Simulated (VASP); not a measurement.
## Which magnetic order does CuWO4 take?

Is CuWO4 a ferromagnet or an antiferromagnet at this level? The start is a cell from a database of measured crystal structures.

Calculated with VASP 6.6.1; PBE, DFT+U (Cu d 6 eV), spin-polarised, from parallel moments; plane waves and PAW (Cu, W, O), in the first sound run; inputs show where later runs differ.

### Step 1. Starting point

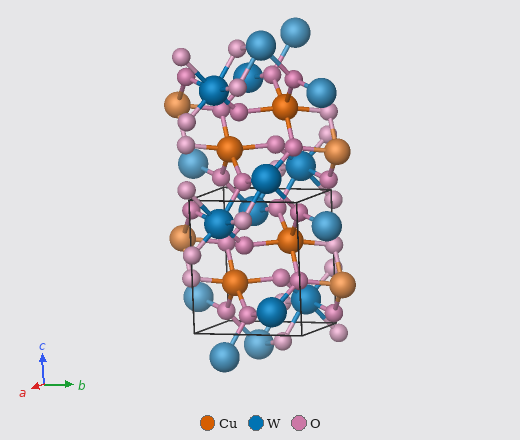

The starting structure, seen slightly off an axis (copper orange, tungsten blue, oxygen pink). 1×1×2 cells are drawn. Some periodic images of atoms are drawn too.

As a file:

```cif
data_structure
_symmetry_space_group_name_H-M 'P 1'
_symmetry_Int_Tables_number 1
_cell_length_a 4.6964
_cell_length_b 4.8736
_cell_length_c 5.8287
_cell_angle_alpha 88.370
_cell_angle_beta 82.790
_cell_angle_gamma 87.560
_cell_volume 132.20
loop_
_atom_site_label
_atom_site_type_symbol
_atom_site_fract_x
_atom_site_fract_y
_atom_site_fract_z
_atom_site_occupancy
Cu1 Cu 0.49620 0.76380 0.66210 1
Cu2 Cu 0.50380 0.23620 0.33790 1
W3 W 0.01660 0.73300 0.17450 1
W4 W 0.98340 0.26700 0.82550 1
O5 O 0.24810 0.58290 0.35560 1
O6 O 0.75190 0.41710 0.64440 1
O7 O 0.22430 0.56760 0.87690 1
O8 O 0.77570 0.43240 0.12310 1
O9 O 0.72930 0.90440 0.38590 1
O10 O 0.27070 0.09560 0.61410 1
O11 O 0.78450 0.94880 0.90360 1
O12 O 0.21550 0.05120 0.09640 1
```

### Step 2. Magnetic order, 12 atoms, start order ferro

Each run starts from other signs of the moments at the same geometry and cutoff; gentle mixing helps it keep them. Any wave vector in a name is a fraction of the reciprocal vectors of the first cell as typed.

File INCAR:

```
SYSTEM = CuWO4
PREC = Normal
ENCUT = 480
EDIFF = 1E-06
NELM = 150
ISMEAR = -1
SIGMA = 0.02
LREAL = .FALSE.
ALGO = Normal
GGA = PE
NBANDS = 52
ISPIN = 2
MAGMOM = 1 1 0 0 0 0 0 0 0 0 0 0
LDAU = .TRUE.
LDAUTYPE = 2
LDAUL = 2 -1 -1
LDAUU = 6 0 0
LDAUJ = 0 0 0
LDAUPRINT = 1
LASPH = .TRUE.
LMAXMIX = 4
LORBIT = 11
LWAVE = .FALSE.
LCHARG = .TRUE.
KPAR = 4
AMIX = 0.2
BMIX = 1E-04
AMIX_MAG = 0.8
BMIX_MAG = 1E-04
```

File POSCAR:

```
CuWO4
1.0
    4.6964000000      0.0000000000      0.0000000000
    0.2074845662      4.8691813598      0.0000000000
    0.7315390857      0.1347758051      5.7810405412
Cu W O
2 2 8
Direct
    0.4962000000      0.7638000000      0.6621000000
    0.5038000000      0.2362000000      0.3379000000
    0.0166000000      0.7330000000      0.1745000000
    0.9834000000      0.2670000000      0.8255000000
    0.2481000000      0.5829000000      0.3556000000
    0.7519000000      0.4171000000      0.6444000000
    0.2243000000      0.5676000000      0.8769000000
    0.7757000000      0.4324000000      0.1231000000
    0.7293000000      0.9044000000      0.3859000000
    0.2707000000      0.0956000000      0.6141000000
    0.7845000000      0.9488000000      0.9036000000
    0.2155000000      0.0512000000      0.0964000000
```

File KPOINTS:

```
Automatic mesh
0
Gamma
6 6 6
0 0 0
```

Potentials, in the order of the species: Cu, W and O (PBE family, release 64).

Launch:

```sh
mpirun -np 4 vasp_std
```

Output:

```text
[banner, memory and clock lines left out]
running    4 mpi-ranks, on    1 nodes
 distrk:  each k-point on    1 cores,    4 groups
 distr:  one band on    1 cores,    1 groups

 POSCAR found type information on POSCAR CuW O
 POSCAR found :  3 types and      12 ions
 LDA part: xc-table for (Slater+PW92), standard interpolation
 POSCAR, INCAR and KPOINTS ok, starting setup
 FFT: planning ... GRIDC
 FFT: planning ... GRID_SOFT
 FFT: planning ... GRID
 WAVECAR not read
 entering main loop
       N       E                     dE             d eps       ncg     rms          rms(c)
DAV:   1     0.101803274811E+04    0.10180E+04   -0.36746E+04 23320   0.182E+03
DAV:   2     0.790148125549E+02   -0.93902E+03   -0.86996E+03 25548   0.501E+02
DAV:   3    -0.954072819459E+02   -0.17442E+03   -0.16614E+03 26188   0.224E+02
DAV:   4    -0.108525039870E+03   -0.13118E+02   -0.12852E+02 33120   0.663E+01
DAV:   5    -0.109000899397E+03   -0.47586E+00   -0.47428E+00 31400   0.119E+01    0.790E+01
DAV:   6    -0.905265020033E+02    0.18474E+02   -0.35204E+01 34528   0.634E+01    0.453E+01
DAV:   7    -0.891062911691E+02    0.14202E+01   -0.21923E+01 39488   0.833E+01    0.196E+01
DAV:   8    -0.889909372899E+02    0.11535E+00   -0.68277E+00 35836   0.343E+01    0.188E+01
DAV:   9    -0.887165365389E+02    0.27440E+00   -0.12320E+00 34840   0.119E+01    0.225E+00
DAV:  10    -0.886843236422E+02    0.32213E-01   -0.26296E-01 34852   0.432E+00    0.222E+00
DAV:  11    -0.886864912275E+02   -0.21676E-02   -0.47452E-02 33768   0.514E+00    0.796E-01
DAV:  12    -0.886809211582E+02    0.55701E-02   -0.25113E-02 33404   0.263E+00    0.641E-01
DAV:  13    -0.886816070446E+02   -0.68589E-03   -0.46416E-03 33384   0.523E-01    0.213E-01
DAV:  14    -0.886817198523E+02   -0.11281E-03   -0.47390E-04 35096   0.196E-01    0.126E-01
DAV:  15    -0.886817957964E+02   -0.75944E-04   -0.11696E-04 35584   0.213E-01    0.666E-02
DAV:  16    -0.886818480504E+02   -0.52254E-04   -0.11184E-04 37432   0.134E-01    0.250E-02
DAV:  17    -0.886818541060E+02   -0.60556E-05   -0.31866E-05 35740   0.955E-02    0.282E-02
DAV:  18    -0.886818549283E+02   -0.82234E-06   -0.10120E-05 32200   0.280E-02    0.153E-02
DAV:  19    -0.886818593417E+02   -0.44134E-05   -0.27836E-06 18272   0.502E-02    0.811E-03
DAV:  20    -0.886818614856E+02   -0.21439E-05   -0.14212E-06 15708   0.383E-02    0.611E-03
DAV:  21    -0.886818633882E+02   -0.19026E-05   -0.23805E-06 18156   0.406E-02    0.416E-03
DAV:  22    -0.886818648504E+02   -0.14622E-05   -0.32300E-06 19392   0.406E-02    0.288E-03
DAV:  23    -0.886818652738E+02   -0.42346E-06   -0.28969E-06 20076   0.172E-02
   1 F= -.88681865E+02 E0= -.88681865E+02  d E =-.216939E-10  mag=     2.0000
```

Elapsed: 3 min, on 4 MPI ranks of AMD EPYC 9R45, shared host; peak memory 3.5 GiB; 12 min of CPU time.

The logs omit lines about the potential files and the build; timing stands in the text.

Parts of OUTCAR (step 2):

```text
ion  position               nearest neighbor table
   1  0.496  0.764  0.662-  10 1.93   7 1.94   9 1.95   6 2.03  11 2.30
   2  0.504  0.236  0.338-   9 1.93   8 1.94  10 1.95   5 2.03  12 2.30
   3  0.017  0.733  0.175-   5 1.73  12 1.86   9 1.89   8 1.94   7 2.05  11 2.24   4 3.11   4 3.27

  LATTYP: Found a triclinic cell.
 ALAT       =     4.6964000000
 B/A-ratio  =     1.4929153639
 C/A-ratio  =     1.0377310280
 COS(alpha) =     0.0048696994
 COS(beta)  =     0.0425731628
 COS(gamma) =     0.5654935949

 Subroutine GETGRP returns: Found  2 space group operations
 (whereof  2 operations were pure point group operations)

The static configuration has the point symmetry S_2 .

 Found    112 irreducible k-points:

   k-points           NKPTS =    112   k-points in BZ     NKDIM =    112   number of bands    NBANDS=     52

   dimension x,y,z NGX =    28 NGY =   28 NGZ =   32
   dimension x,y,z NGXF=    56 NGYF=   56 NGZF=   64

   ENCUT  =  480.0 eV  35.28 Ry    5.94 a.u.   8.39  8.71 10.41*2*pi/ulx,y,z

   NELECT =      82.0000    total number of electrons

 k-points in reciprocal lattice and weights: Automatic mesh
   0.00000000  0.00000000  0.00000000       0.005
   0.16666667 -0.00000000 -0.00000000       0.009
   0.33333333 -0.00000000 -0.00000000       0.009
   0.50000000  0.00000000  0.00000000       0.005
   0.00000000  0.16666667  0.00000000       0.009
   0.16666667  0.16666667  0.00000000       0.009
   0.33333333  0.16666667 -0.00000000       0.009
   0.50000000  0.16666667  0.00000000       0.009
  -0.33333333  0.16666667  0.00000000       0.009
[...]
0.33333333  0.50000000  0.50000000       0.009
   0.50000000  0.50000000  0.50000000       0.005

atom =   1  type =  1  l = 2

 onsite density matrix

spin component  1

  0.9994 -0.0064  0.0139 -0.0093  0.0091
 -0.0064  0.9835 -0.0047  0.0076  0.0001
  0.0139 -0.0047  0.9875 -0.0074  0.0054
 -0.0093  0.0076 -0.0074  0.9903 -0.0044
  0.0091  0.0001  0.0054 -0.0044  0.9817

spin component  2

  0.6553  0.1200 -0.2223  0.2135 -0.1247
  0.1200  0.9345  0.0827 -0.0760  0.0498
 -0.2223  0.0827  0.8228  0.1464 -0.0868
  0.2135 -0.0760  0.1464  0.8423  0.0823
 -0.1247  0.0498 -0.0868  0.0823  0.9281

 occupancies and eigenvectors

  o =  0.2691  v =  0.0000  0.0000  0.0000  0.0000  0.0000 -0.6752  0.2499 -0.4664  0.4415 -0.2632      0.0000  0.0000  0.0000  0.0000  0.0000  0.0000  0.0000  0.0000  0.0000  0.0000
  o =  0.9740  v =  0.0000  0.0000  0.0000  0.0000  0.0000 -0.3049 -0.5774  0.0232  0.2995  0.6953      0.0000  0.0000  0.0000  0.0000  0.0000  0.0000  0.0000  0.0000  0.0000  0.0000
  o =  0.9758  v =  0.3058  0.5613 -0.0141 -0.3155 -0.7012  0.0000  0.0000  0.0000  0.0000  0.0000      0.0000  0.0000  0.0000  0.0000  0.0000  0.0000  0.0000  0.0000  0.0000  0.0000
  o =  0.9766  v =  0.0000  0.0000  0.0000  0.0000  0.0000 -0.4496  0.1531  0.8681  0.0667 -0.1277      0.0000  0.0000  0.0000  0.0000  0.0000  0.0000  0.0000  0.0000  0.0000  0.0000
  o =  0.9782  v = -0.4576  0.1522  0.8675  0.0421 -0.1142  0.0000  0.0000  0.0000  0.0000  0.0000      0.0000  0.0000  0.0000  0.0000  0.0000  0.0000  0.0000  0.0000  0.0000  0.0000
  o =  0.9797  v =  0.0000  0.0000  0.0000  0.0000  0.0000 -0.2850  0.5470 -0.1199 -0.5358  0.5640      0.0000  0.0000  0.0000  0.0000  0.0000  0.0000  0.0000  0.0000  0.0000  0.0000
  o =  0.9806  v = -0.2473  0.5667 -0.1286 -0.5147  0.5799  0.0000  0.0000  0.0000  0.0000  0.0000      0.0000  0.0000  0.0000  0.0000  0.0000  0.0000  0.0000  0.0000  0.0000  0.0000
  o =  0.9837  v =  0.0000  0.0000  0.0000  0.0000  0.0000 -0.4097 -0.5306 -0.1179 -0.6510 -0.3359      0.0000  0.0000  0.0000  0.0000  0.0000  0.0000  0.0000  0.0000  0.0000  0.0000
  o =  0.9870  v =  0.4142  0.5219  0.1329  0.6726  0.2931  0.0000  0.0000  0.0000  0.0000  0.0000      0.0000  0.0000  0.0000  0.0000  0.0000  0.0000  0.0000  0.0000  0.0000  0.0000
  o =  1.0207  v = -0.6814  0.2613 -0.4615  0.4259 -0.2703  0.0000  0.0000  0.0000  0.0000  0.0000      0.0000  0.0000  0.0000  0.0000  0.0000  0.0000  0.0000  0.0000  0.0000  0.0000

atom =   2  type =  1  l = 2

 onsite density matrix

spin component  1

spin component  2

 occupancies and eigenvectors

 average (electrostatic) potential at core
       1 -67.3457       2 -67.3457       3 -43.4589       4 -43.4589       5 -71.9006
       6 -71.9006       7 -71.5442       8 -71.5442       9 -71.3467      10 -71.3467
      11 -70.9274      12 -70.9274

 E-fermi :   3.1918

 spin component 1
 k-point     1 :       0.0000    0.0000    0.0000
  band No.  band energies     occupation
    ...
     38       1.6745      1.00000
     39       1.9337      1.00000
     40       2.3230      1.00000
     41       2.3646      1.00000
     42       2.6071      1.00000
     43       6.0589      0.00000
     44       6.3308      0.00000
     45       6.3471      0.00000
     46       6.8393      0.00000
     47       6.9263      0.00000
    ...

 k-point     2 :       0.1667   -0.0000   -0.0000
  band No.  band energies     occupation
    ...
     38       1.7402      1.00000
     39       2.0182      1.00000
     40       2.2340      1.00000
     41       2.3911      1.00000
     42       2.5470      1.00000
     43       6.0619      0.00000
     44       6.2385      0.00000
     45       6.3579      0.00000
     46       6.8004      0.00000
     47       7.0178      0.00000
    ...

 k-point     3 :       0.3333   -0.0000   -0.0000
  band No.  band energies     occupation
    ...
     38       1.8775      1.00000
     39       1.9407      1.00000
     40       2.1998      1.00000
     41       2.4220      1.00000
     42       2.6960      1.00000
     43       6.1276      0.00000
     44       6.1451      0.00000
     45       6.3123      0.00000
     46       6.8000      0.00000
     47       7.0030      0.00000
    ...

 k-point     4 :       0.5000    0.0000    0.0000
  band No.  band energies     occupation
    ...
     38       1.8598      1.00000
     39       2.0026      1.00000
     40       2.1852      1.00000
     41       2.6149      1.00000
     42       2.6821      1.00000
     43       6.1132      0.00000
     44       6.1929      0.00000
     45       6.2820      0.00000
     46       6.8494      0.00000
     47       6.8941      0.00000
    ...

 k-point     5 :       0.0000    0.1667    0.0000
  band No.  band energies     occupation
    ...
     38       1.7628      1.00000
     39       1.9968      1.00000
     40       2.2373      1.00000
     41       2.3478      1.00000
     42       2.7116      1.00000
     43       6.1331      0.00000
     44       6.2243      0.00000
     45       6.3259      0.00000
     46       6.7450      0.00000
     47       6.9036      0.00000
    ...

 k-point     6 :       0.1667    0.1667    0.0000
  band No.  band energies     occupation
    ...
     38       1.8703      1.00000
     39       1.8779      1.00000
     40       2.1688      1.00000
     41       2.3911      1.00000
     42       2.7144      1.00000
     43       6.0789      0.00000
     44       6.1815      0.00000
     45       6.3944      0.00000
     46       6.6657      0.00000
     47       6.9277      0.00000
    ...

  Total        6.6037596      5.5839186      5.7629134     -0.5149737     -1.1041285      2.9717704
  in kB       80.0340495     67.6741201     69.8434417     -6.2412067    -13.3814490     36.0162745
  external PRESSURE =      72.5172038 kB  Pullay stress =       0.0000000 kB

  energy-cutoff  :      480.00
  volume of cell :      132.20
      direct lattice vectors                 reciprocal lattice vectors
     4.696400000  0.000000000  0.000000000     0.212929052 -0.009073289 -0.026732742
     0.207484566  4.869181360  0.000000000     0.000000000  0.205373332 -0.004787954
     0.731539086  0.134775805  5.781040541     0.000000000  0.000000000  0.172979240

 POSITION                                       TOTAL-FORCE (eV/Angst)
 -----------------------------------------------------------------------------------
      2.97318      3.80832      3.82763         0.433299     -0.233440     -0.116772
      2.66224      1.19564      1.95341        -0.433299      0.233440      0.116772
      0.35770      3.59263      1.00879        -0.906287      3.120501     -0.551324
      5.27772      1.41133      4.77225         0.906287     -3.120501      0.551324
      1.54625      2.88617      2.05574         1.345973     -1.374946      1.093239
      4.08917      2.11779      3.72530        -1.345973      1.374946     -1.093239
      1.81266      2.88193      5.06939         0.102676      0.465820      0.460384
      3.82277      2.12202      0.71165        -0.102676     -0.465820     -0.460384
      3.89503      4.45570      2.23090         0.590263     -0.478929     -0.462156
      1.74039      0.54826      3.55014        -0.590263      0.478929      0.462156
      4.54221      4.74166      5.22375         0.136469     -0.009629      0.063994
      1.09322      0.26229      0.55729        -0.136469      0.009629     -0.063994
 -----------------------------------------------------------------------------------
    total drift:                                0.000000      0.000000      0.000000

  FREE ENERGIE OF THE ION-ELECTRON SYSTEM (eV)
  ---------------------------------------------------
  free  energy   TOTEN  =       -88.6818652738 eV

  energy  without entropy=      -88.6818652738  energy(sigma->0) =      -88.68186527

 total charge
# of ion       s       p       d       tot
------------------------------------------
    1        0.327   0.370   9.105   9.802
    2        0.327   0.370   9.105   9.802
    3        0.742   1.067   4.243   6.051
    4        0.742   1.067   4.243   6.051
    5        1.585   3.475   0.000   5.060
    6        1.585   3.475   0.000   5.060
    7        1.568   3.522   0.000   5.089
    8        1.568   3.522   0.000   5.089
    9        1.567   3.487   0.000   5.055
   10        1.567   3.487   0.000   5.055
   11        1.580   3.452   0.000   5.032
   12        1.580   3.452   0.000   5.032
--------------------------------------------------
tot         14.738  30.744  26.696  72.178

 magnetization (x)
# of ion       s       p       d       tot
------------------------------------------
    1       -0.000   0.002   0.759   0.761
    2       -0.000   0.002   0.759   0.761
    3        0.004   0.005   0.021   0.030
    4        0.004   0.005   0.021   0.030
    5        0.004   0.033   0.000   0.037
    6        0.004   0.033   0.000   0.037
    7        0.004   0.037   0.000   0.041
    8        0.004   0.037   0.000   0.041
    9        0.009   0.088   0.000   0.097
   10        0.009   0.088   0.000   0.097
   11        0.000   0.017   0.000   0.017
   12        0.000   0.017   0.000   0.017
--------------------------------------------------
tot          0.042   0.364   1.561   1.967

[... 6 further parts left out ...]
```

The magnetic state follows from one typed start and may not be the lowest. The gap is read on the k-mesh alone, so it is an upper bound where the band edges lie off the mesh. The data set W keeps the semicore shell frozen, which is cheaper and a little less accurate.

Numbers from this step:

| Property | Result |
| --- | --- |
| electronic cycles | 23 |
| electrons | 82 |
| free energy (TOTEN) | -88.6819 eV |
| Fermi energy | 3.192 eV |
| moment of the cell, from the last line of the log | 2 μB |
| metallic | no |
| gap on the k-mesh | 1.553 eV |
| least direct gap on the k-mesh | 1.645 eV |

Spin moment in the PAW sphere by atom:

| atom | spin moment in the PAW sphere (μB) |
| --- | --- |
| Cu1 | 0.761 |
| Cu2 | 0.761 |
| W3 | 0.030 |
| W4 | 0.030 |
| O5 | 0.037 |
| O6 | 0.037 |
| O7 | 0.041 |
| O8 | 0.041 |
| O9 | 0.097 |
| O10 | 0.097 |
| O11 | 0.017 |
| O12 | 0.017 |

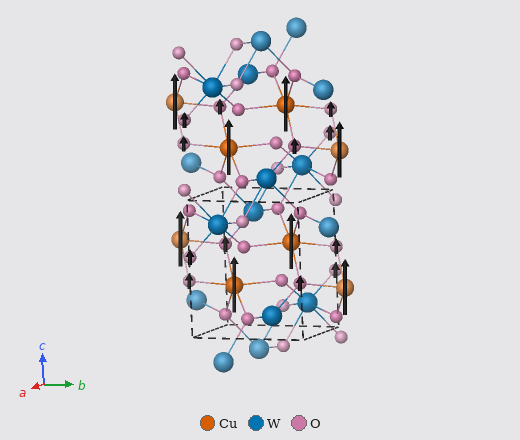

Spin moment in the PAW sphere as arrows, the longest 0.761 μB. Up and down stand for the sign. Arrows give size and sign along the axis of quantisation, drawn up and down the page. Each arrow also spans its atom, so small moments look longer than they are. 1×1×2 cells are drawn. Some periodic images of atoms are drawn too.

Force by atom:

| atom | x (eV/Å) | y (eV/Å) | z (eV/Å) | size |
| --- | --- | --- | --- | --- |
| Cu1 | 0.43 | -0.23 | -0.12 | 0.51 |
| Cu2 | -0.43 | 0.23 | 0.12 | 0.51 |
| W3 | -0.91 | 3.12 | -0.55 | 3.30 |
| W4 | 0.91 | -3.12 | 0.55 | 3.30 |
| O5 | 1.35 | -1.37 | 1.09 | 2.21 |
| O6 | -1.35 | 1.37 | -1.09 | 2.21 |
| O7 | 0.10 | 0.47 | 0.46 | 0.66 |
| O8 | -0.10 | -0.47 | -0.46 | 0.66 |
| O9 | 0.59 | -0.48 | -0.46 | 0.89 |
| O10 | -0.59 | 0.48 | 0.46 | 0.89 |
| O11 | 0.14 | -0.01 | 0.06 | 0.15 |
| O12 | -0.14 | 0.01 | -0.06 | 0.15 |

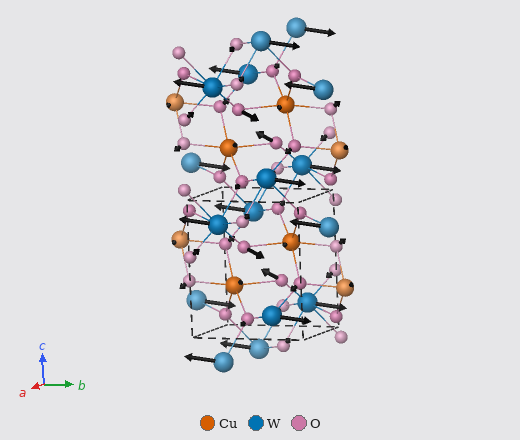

Force as arrows, the longest 3.30 eV/Å. 1×1×2 cells are drawn. Some periodic images of atoms are drawn too.

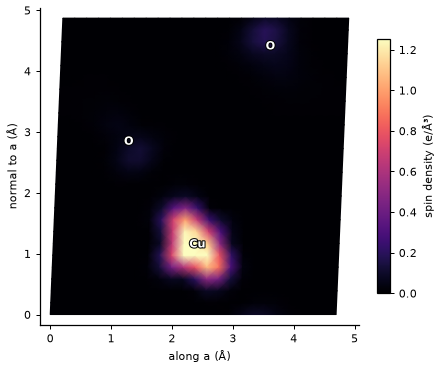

Spin density in the ab plane at fractional z = 0.356, with atoms of Cu and O within 0.2 Å of it.

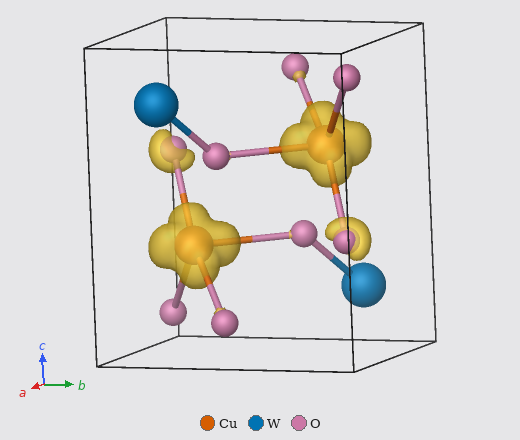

Surface of spin density = 0.13 e/Å³, which holds about 70 % of the integral of its size.

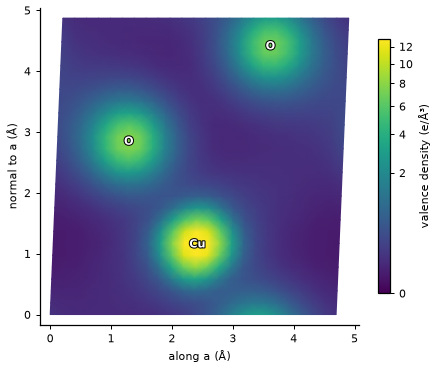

Valence density in the ab plane at fractional z = 0.356, with atoms of Cu and O within 0.2 Å of it. It is the smooth field of the valence electrons, not physical close to the nuclei. The colour scale is stretched toward low values.

The largest moment at the end is 0.76 μB, and the moments of the cell sum to 2.00 μB.

(Part 1 of 3 ends here.)

[Lines on the potential files, build, host, timing and source positions are cut from VASP's logs without a mark.]

[Logs are printed without paths, hosts, clocks, repeated set-up lines and the standing remarks that a program may print on its own settings, such as how far it seeks lower states.]

[Hosts, paths, dates, database ids (printed as entryN), source tags and the programs' standing remarks are cut or masked in the printed files.]

[Runs that stopped without an error message from VASP are left out.]

[In band tables of VASP the shares of atoms and orbitals are scaled to a sum of 1 inside the atoms' spheres.]
